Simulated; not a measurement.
# InP: X-ray emission and the states behind it

InP (space group F4̄3m, No. 216); a = 5.861 Å. Computed with PBE (a plane-wave cutoff of 420 eV and 8 × 8 × 8 k-points); the density of states was taken on 14 × 14 × 14 k-points. Each emission line was made from the density of states around the emitting atom, broadened by 0.2 eV (Gaussian, full width) and by the core hole's lifetime, without transition matrix elements; energies count from the valence-band top, not from the core level.

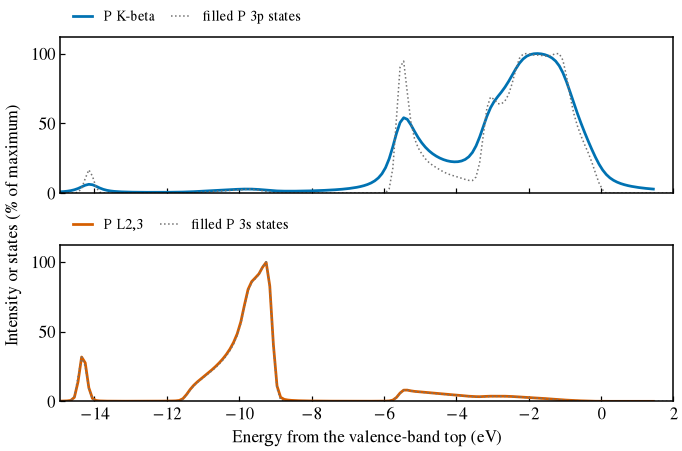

Maxima of at least 15 % of a line's height: P K-beta at −5.4 eV (54 %) and −1.8 eV (100 %); P L2,3 at −14.3 eV (35 %) and −9.3 eV (100 %). Each line shows only some of the states around its own atom: P K-beta the p states of P; P L2,3 the s and d states of P (this run's projection holds P 3s alone).

Spin–orbit coupling is left out; with In it would split and shift some states.

Measured cost: 6.9 s on 2 threads of Arm Neoverse V2, shared host (SCF, bands and DOS, PBE, InP, 2 atoms, k-mesh 8×8×8, cutoff 420 eV, dense mesh 14×14×14).
